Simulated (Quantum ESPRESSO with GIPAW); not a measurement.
# ¹H NMR spectrum of Mg₃Si₄O₁₀(OH)₂, calculated

Talc (Mg₃Si₄O₁₀(OH)₂) in the triclinic space group P1̄. GIPAW with LDA, as programmed for Quantum ESPRESSO, gave the shielding tensors, after the atoms had been relaxed with PBEsol-D3(BJ) in the given cell. Shifts (zero: tetramethylsilane) follow from the shieldings by a line fitted to 8 measured values of other solids, which scatter about it by 0.6 ppm. The spectrum is drawn from the tensors for spinning at 60 kHz in 11.7 T, with lines 0.50 ppm wide; couplings between nuclei are left out.

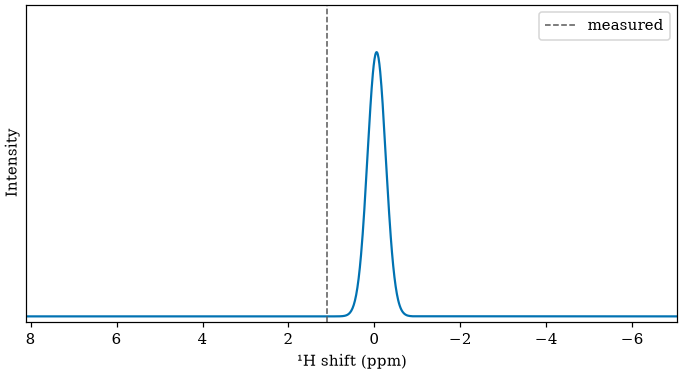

All H atoms are equivalent, each with one O at 0.97 Å.

Measured shift (dashed): 1.1 ppm, in “Computational and Experimental 1H-NMR Study of Hydrated Mg-Based Minerals” (2020, PMC7070456), which quotes earlier work. The calculation misses it by 1.2 ppm.

Measured cost: 34 min on 4 MPI ranks of Arm Neoverse V2, shared host (Quantum ESPRESSO's gipaw.x, NMR shieldings, LDA, Mg3Si4H2O12, 21 atoms, k-mesh 3×3×2, cutoff 65 Ry). The earlier runs whose files it reads are not counted.

[This study's Quantum ESPRESSO runs used a patched development version (8.0dev).]
